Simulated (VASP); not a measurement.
# Gap, carriers and strain in AgCl, part 2 of 6

Aim: the gap of AgCl, the masses at its band edges and their response to strain. The start is a computed cell from the Materials Project.

VASP 6.6.1, plane waves and PAW; the level of theory is named at each step.

So far, least gap on mesh and path (eV): step 3 (bands on a dense mesh) 0.304.

## (5) Bands with spin-orbit coupling

This step: LDA, spin-orbit coupling; plane waves and PAW (Ag, Cl) (VASP 6.6.1).

Spin-orbit coupling can split and shift the band edges, more so for heavy elements, so the bands are solved again with spinors.

Input file INCAR:

```
SYSTEM = AgCl
PREC = Accurate
ENCUT = 400
EDIFF = 1E-06
NELM = 100
ISMEAR = 0
SIGMA = 0.02
LREAL = .FALSE.
ALGO = Normal
GGA = CA
LNONCOLLINEAR = .TRUE.
MAGMOM = 0 0 0 0 0 0
NBANDS = 30
GGA_COMPAT = .FALSE.
LASPH = .TRUE.
LSORBIT = .TRUE.
LMAXMIX = 4
LORBIT = 11
LWAVE = .FALSE.
LCHARG = .FALSE.
KPAR = 4
ISIF = 2
```

Input file POSCAR:

```
AgCl
1.0
    3.4339730000      0.0000000000      0.0000000000
    0.0000000000      3.4339730000      0.0000000000
    0.0000000000      0.0000000000      3.4339730000
Ag Cl
1 1
Direct
    0.0000000000      0.0000000000      0.0000000000
    0.5000000000      0.5000000000      0.5000000000
```

Input file KPOINTS:

```
Automatic mesh
0
Gamma
8 8 8
0 0 0
```

Input file KPOINTS_OPT:

```
Line mode
16
Line-mode
Reciprocal
  0.00000000   0.00000000   0.00000000 GAMMA
  0.00000000   0.50000000   0.00000000 X

  0.00000000   0.50000000   0.00000000 X
  0.50000000   0.50000000   0.00000000 M

  0.50000000   0.50000000   0.00000000 M
  0.00000000   0.00000000   0.00000000 GAMMA

  0.00000000   0.00000000   0.00000000 GAMMA
  0.50000000   0.50000000   0.50000000 R

  0.50000000   0.50000000   0.50000000 R
  0.00000000   0.50000000   0.00000000 X

  0.50000000   0.50000000   0.00000000 M
  0.50000000   0.50000000   0.50000000 R
```

PAW data sets: Ag and Cl (LDA family, release 64).

Run with:

```bash
$ mpirun -np 4 vasp_ncl
```

The log of the run:

```text
[... set-up lines as in an earlier step ...]
 entering main loop
       N       E                     dE             d eps       ncg     rms          rms(c)
DAV:   1     0.999672248786E+02    0.99967E+02   -0.73359E+03  2132   0.892E+02
DAV:   2    -0.151714751972E+01   -0.10148E+03   -0.94927E+02  2370   0.230E+02
DAV:   3    -0.665155238203E+01   -0.51344E+01   -0.50914E+01  2490   0.524E+01
DAV:   4    -0.669611955153E+01   -0.44567E-01   -0.44548E-01  2354   0.544E+00
DAV:   5    -0.669665524168E+01   -0.53569E-03   -0.53568E-03  2480   0.597E-01    0.571E+00
DAV:   6    -0.643148993312E+01    0.26517E+00   -0.36171E-01  2402   0.977E+00    0.408E+00
DAV:   7    -0.642595718381E+01    0.55327E-02   -0.15163E-01  2322   0.261E+00    0.205E+00
DAV:   8    -0.642029338660E+01    0.56638E-02   -0.10006E-02  2238   0.107E+00    0.689E-01
DAV:   9    -0.641945683884E+01    0.83655E-03   -0.13108E-03  2404   0.483E-01    0.257E-01
DAV:  10    -0.641941945587E+01    0.37383E-04   -0.16773E-04  2376   0.148E-01    0.722E-02
DAV:  11    -0.641942864680E+01   -0.91909E-05   -0.53504E-05  2334   0.692E-02    0.245E-02
DAV:  12    -0.641942824823E+01    0.39857E-06   -0.45290E-06  2318   0.350E-02
   1 F= -.64194282E+01 E0= -.64194282E+01  d E =-.627516E-14  mag=     0.0000    -0.0000    -0.0000
 Start KPOINTS_OPT (optional k-point list driver)
k-point batch [1-35\96]
       N       E                     dE             ncg
DAV:   1     0.379546669381E+04   -0.84724E+04     2164
DAV:   2     0.286750423026E+03   -0.35087E+04     2370
DAV:   3     0.116648995726E+03   -0.17010E+03     2488
DAV:   4     0.115277472246E+03   -0.13715E+01     2346
DAV:   5     0.115259700382E+03   -0.17772E-01     2472
DAV:   6     0.115259388467E+03   -0.31191E-03     2374
DAV:   7     0.115259382112E+03   -0.63552E-05     2446
DAV:   8     0.115259381977E+03   -0.13484E-06     1682
[...]
k-point batch [71-96\96]
       N       E                     dE             ncg
DAV:   1     0.881069772074E+04   -0.12425E+05     1616
DAV:   2     0.632102908079E+04   -0.24897E+04     1768
DAV:   3     0.620498171960E+04   -0.11605E+03     1798
DAV:   4     0.620405514788E+04   -0.92657E+00     1740
DAV:   5     0.620404347117E+04   -0.11677E-01     1836
DAV:   6     0.620404327238E+04   -0.19879E-03     1776
DAV:   7     0.620404326849E+04   -0.38913E-05     1738
DAV:   8     0.620404326836E+04   -0.12024E-06     1190
```

Run time: 36 s. Hardware: 4 MPI ranks of Intel Xeon Platinum 8488C (Sapphire Rapids), shared host; peak memory 0.88 GiB.

Parts of OUTCAR (step 5):

```text
   k-points           NKPTS =     35   k-points in BZ     NKDIM =     35   number of bands    NBANDS=     30

   NELECT =      18.0000    total number of electrons

 E-fermi :   3.8880

 k-point     1 :       0.0000    0.0000    0.0000
  band No.  band energies     occupation
    ...
     14       2.0638      1.00000
     15       2.2147      1.00000
     16       2.2147      1.00000
     17       2.2147      1.00000
     18       2.2147      1.00000
     19       3.9818      0.00000
     20       3.9818      0.00000
     21      12.9655      0.00000
     22      12.9655      0.00000
     23      12.9655      0.00000
    ...

  Total       -1.9828028     -1.9828028     -1.9828028      0.0000000      0.0000000      0.0000000
  in kB      -78.4511788    -78.4511788    -78.4511788      0.0000000      0.0000000      0.0000000
  external PRESSURE =     -78.4511788 kB  Pullay stress =       0.0000000 kB

 POSITION                                       TOTAL-FORCE (eV/Angst)
 -----------------------------------------------------------------------------------
      0.00000      0.00000      0.00000         0.000000      0.000000      0.000000
      1.71699      1.71699      1.71699         0.000000      0.000000      0.000000
 -----------------------------------------------------------------------------------
    total drift:                                0.000000     -0.000000     -0.000000

  FREE ENERGIE OF THE ION-ELECTRON SYSTEM (eV)
  ---------------------------------------------------
  free  energy   TOTEN  =        -6.4194282482 eV

  energy  without entropy=       -6.4194282482  energy(sigma->0) =       -6.41942825

 Spin-Orbit-Coupling matrix elements
 Ion:    1  E_soc:     -0.0393369
 Ion:    2  E_soc:     -0.0040423

 magnetization (x)
# of ion       s       p       d       tot
------------------------------------------
    1       -0.000   0.000   0.000  -0.000
    2        0.000   0.000   0.000   0.000
--------------------------------------------------
tot         -0.000   0.000   0.000  -0.000

 magnetization (y)
# of ion       s       p       d       tot
------------------------------------------
    1        0.000   0.000   0.000   0.000
    2        0.000   0.000   0.000   0.000
--------------------------------------------------
tot          0.000   0.000   0.000   0.000

 magnetization (z)
# of ion       s       p       d       tot
------------------------------------------
    1       -0.000  -0.000  -0.000  -0.000
    2        0.000   0.000   0.000   0.000
--------------------------------------------------
tot         -0.000  -0.000  -0.000  -0.000

[... 7 parts as in an earlier step ...]

[... 9 further parts left out ...]
```

Numbers from this step:

* bands: 30
* free energy (TOTEN): -6.419 eV
* Fermi energy: 3.888 eV
* pressure: -7.845 GPa
* least gap on mesh and path: 0.2151 eV
* least direct gap on mesh and path: 1.767 eV

The spin moment in the PAW sphere vanishes on all atoms.

On-site spin-orbit energy by atom:

```tsv
atom	on-site spin-orbit energy (eV)
Ag1	-0.0393
Cl2	-0.0040
```

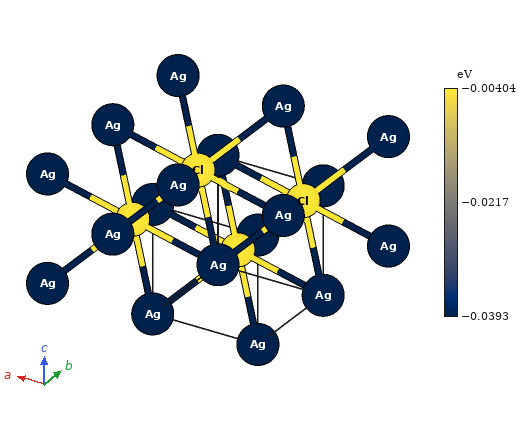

Atoms coloured by on-site spin-orbit energy. 2×2×1 cells are drawn. Some periodic images of atoms are drawn too.

The electronic bands at the labelled points (eV, zero at the valence-band top; v1 is the highest filled band, c1 the lowest empty one):

```tsv
point	v4	v3	v2	v1	c1	c2	c3	c4
Γ	-1.55	-1.55	-1.55	-1.55	0.22	0.22	9.20	9.20
X	-0.15	-0.15	0.00	0.00	4.54	4.54	5.22	5.22
M	-1.55	-1.55	-0.95	-0.95	2.47	2.47	8.46	8.46
Γ	-1.55	-1.55	-1.55	-1.55	0.22	0.22	9.20	9.20
R	-0.30	-0.30	-0.17	-0.17	4.21	4.21	4.55	4.55
X	-0.15	-0.15	0.00	0.00	4.54	4.54	5.22	5.22
jump to M	-1.55	-1.55	-0.95	-0.95	2.47	2.47	8.46	8.46
R	-0.30	-0.30	-0.17	-0.17	4.21	4.21	4.55	4.55
```

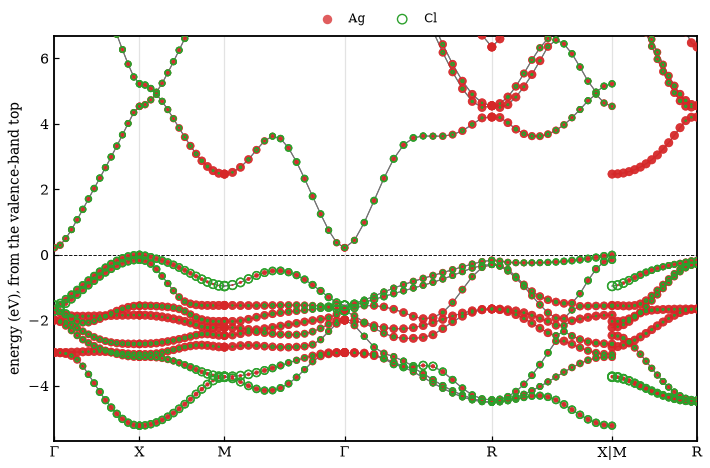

Electronic bands along the path; dots are coloured as in the legend, and their area grows with the weight.

## (6) Effective masses with spin-orbit coupling

The masses are taken again with the coupling, at the edges of the step before.

INCAR, as its differences from that of step 5:

```diff
@@ -3,3 +3,3 @@
 ENCUT = 400
-EDIFF = 1E-06
+EDIFF = 1E-08
 NELM = 100
@@ -21,2 +21 @@
 KPAR = 4
-ISIF = 2
```

POSCAR is that of step 5.

KPOINTS is that of step 5.

Input file KPOINTS_OPT:

```
points round the band edges
26
Reciprocal
  0.5000000000   0.0000000000   0.0000000000 1
  0.0000000000   0.0000000000   0.0000000000 1
  0.4956277298   0.0000000000   0.0000000000 1
  0.5043722702   0.0000000000   0.0000000000 1
  0.5000000000  -0.0043722702   0.0000000000 1
  0.5000000000   0.0043722702   0.0000000000 1
  0.5000000000   0.0000000000  -0.0043722702 1
  0.5000000000   0.0000000000   0.0043722702 1
  0.4836039867   0.0000000000   0.0000000000 1
  0.5163960133   0.0000000000   0.0000000000 1
  0.5000000000  -0.0163960133   0.0000000000 1
  0.5000000000   0.0163960133   0.0000000000 1
  0.5000000000   0.0000000000  -0.0163960133 1
  0.5000000000   0.0000000000   0.0163960133 1
 -0.0043722702   0.0000000000   0.0000000000 1
  0.0043722702   0.0000000000   0.0000000000 1
  0.0000000000  -0.0043722702   0.0000000000 1
  0.0000000000   0.0043722702   0.0000000000 1
  0.0000000000   0.0000000000  -0.0043722702 1
  0.0000000000   0.0000000000   0.0043722702 1
 -0.0163960133   0.0000000000   0.0000000000 1
  0.0163960133   0.0000000000   0.0000000000 1
  0.0000000000  -0.0163960133   0.0000000000 1
  0.0000000000   0.0163960133   0.0000000000 1
  0.0000000000   0.0000000000  -0.0163960133 1
  0.0000000000   0.0000000000   0.0163960133 1
```

Run with:

```bash
$ mpirun -np 4 vasp_ncl
```

The log of the run:

```text
[... set-up lines as in an earlier step ...]
 entering main loop
       N       E                     dE             d eps       ncg     rms          rms(c)
[... 11 cycles as in an earlier step ...]
DAV:  12    -0.641942824878E+01    0.39802E-06   -0.45345E-06  2366   0.350E-02    0.111E-02
DAV:  13    -0.641942809491E+01    0.15387E-06   -0.46280E-07  2310   0.730E-03    0.782E-03
DAV:  14    -0.641942806729E+01    0.27613E-07   -0.91182E-08  2344   0.230E-03    0.563E-03
DAV:  15    -0.641942804850E+01    0.18796E-07   -0.37284E-08  2262   0.152E-03    0.125E-03
DAV:  16    -0.641942804802E+01    0.47316E-09   -0.78748E-09  1324   0.729E-04
   1 F= -.64194280E+01 E0= -.64194280E+01  d E =-.500212E-14  mag=    -0.0000     0.0000     0.0000
 Start KPOINTS_OPT (optional k-point list driver)
k-point batch [1-26\26]
       N       E                     dE             ncg
DAV:   1     0.295408733263E+04   -0.23498E+04     1584
DAV:   2     0.291242112668E+03   -0.26628E+04     1818
DAV:   3     0.162558018397E+03   -0.12868E+03     1812
DAV:   4     0.161529427706E+03   -0.10286E+01     1800
DAV:   5     0.161515217262E+03   -0.14210E-01     1814
DAV:   6     0.161514956652E+03   -0.26061E-03     1814
DAV:   7     0.161514951147E+03   -0.55049E-05     1840
DAV:   8     0.161514951024E+03   -0.12288E-06     1818
DAV:   9     0.161514951021E+03   -0.36463E-08     1216
```

Elapsed: 28 s, on 4 MPI ranks; peak memory 0.89 GiB; 1.8 min of CPU time.

OUTCAR, selected parts (step 6):

```text
   NELECT =      18.0000    total number of electrons

 E-fermi :   3.8875

 k-point     1 :       0.0000    0.0000    0.0000
  band No.  band energies     occupation
    ...
     14       2.0631      1.00000
     15       2.2141      1.00000
     16       2.2141      1.00000
     17       2.2141      1.00000
     18       2.2141      1.00000
     19       3.9817      0.00000
     20       3.9817      0.00000
     21      12.9655      0.00000
     22      12.9655      0.00000
     23      12.9655      0.00000
    ...

  Total       -1.9779668     -1.9779668     -1.9779668     -0.0000000      0.0000000      0.0000000
  in kB      -78.2598393    -78.2598393    -78.2598393     -0.0000000      0.0000000      0.0000000
  external PRESSURE =     -78.2598393 kB  Pullay stress =       0.0000000 kB

  FREE ENERGIE OF THE ION-ELECTRON SYSTEM (eV)
  ---------------------------------------------------
  free  energy   TOTEN  =        -6.4194280480 eV

  energy  without entropy=       -6.4194280480  energy(sigma->0) =       -6.41942805

 Spin-Orbit-Coupling matrix elements
 Ion:    1  E_soc:     -0.0393407
 Ion:    2  E_soc:     -0.0040426

 magnetization (x)
# of ion       s       p       d       tot
------------------------------------------
    1       -0.000   0.000   0.000   0.000
    2        0.000   0.000   0.000   0.000
--------------------------------------------------
tot         -0.000   0.000   0.000   0.000

 magnetization (y)
# of ion       s       p       d       tot
------------------------------------------
    1        0.000   0.000  -0.000   0.000
    2        0.000   0.000   0.000   0.000
--------------------------------------------------
tot          0.000   0.000  -0.000   0.000

 magnetization (z)
# of ion       s       p       d       tot
------------------------------------------
    1        0.000   0.000   0.000   0.000
    2        0.000   0.000   0.000   0.000
--------------------------------------------------
tot          0.000   0.000   0.000   0.000

[... 9 parts as in an earlier step ...]

[... 9 further parts left out ...]
```

This step gave:

```yaml
electronic_cycles: 16
pressure: -7.826 GPa
least_direct_gap_at_k: -0.01640, 0, 0
```

The spin moment in the PAW sphere vanishes on all atoms.

On-site spin-orbit energy by atom:

```tsv
atom	on-site spin-orbit energy (eV)
Ag1	-0.0393
Cl2	-0.0040
```

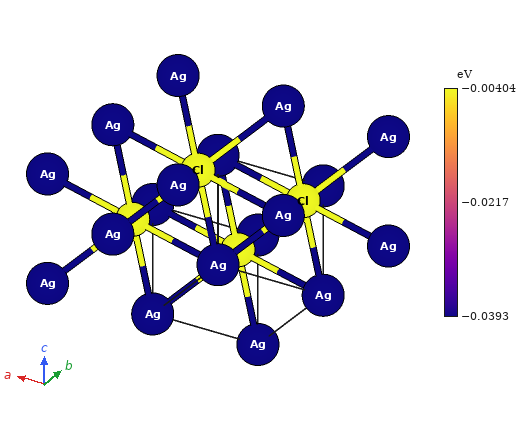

Atoms coloured by on-site spin-orbit energy. 2×2×1 cells are drawn. Some periodic images of atoms are drawn too.

Central differences; holes have negative curvature. Effective masses along the Cartesian axes:

```tsv
edge	band from the gap	direction	step (Å⁻¹)	mass (electron masses)
VBM	-1	x	0.008	-1.185
VBM	-2	x	0.008	-1.185
VBM	-1	y	0.008	-0.5531
VBM	-2	y	0.008	-0.5531
VBM	-1	z	0.008	-0.5531
VBM	-2	z	0.008	-0.5531
VBM	-1	x	0.03	-1.187
VBM	-2	x	0.03	-1.187
VBM	-1	y	0.03	-0.5687
VBM	-2	y	0.03	-0.5687
VBM	-1	z	0.03	-0.5687
VBM	-2	z	0.03	-0.5687
CBM	1	x	0.008	0.1735
CBM	2	x	0.008	0.1735
CBM	1	y	0.008	0.1735
CBM	2	y	0.008	0.1735
CBM	1	z	0.008	0.1735
CBM	2	z	0.008	0.1735
CBM	1	x	0.03	0.1752
CBM	2	x	0.03	0.1752
CBM	1	y	0.03	0.1752
CBM	2	y	0.03	0.1752
CBM	1	z	0.03	0.1752
CBM	2	z	0.03	0.1752
```

(Part 2 of 6 ends here.)

[Lines on the potential files, build, host, timing and source positions are cut from VASP's logs without a mark.]

[Logs are printed without paths, hosts, clocks, repeated set-up lines and the standing remarks that a program may print on its own settings, such as how far it seeks lower states.]

[Hosts, paths, dates, database ids (printed as entryN), source tags and the programs' standing remarks are cut or masked in the printed files.]

[In band tables of VASP the shares of atoms and orbitals are scaled to a sum of 1 inside the atoms' spheres.]
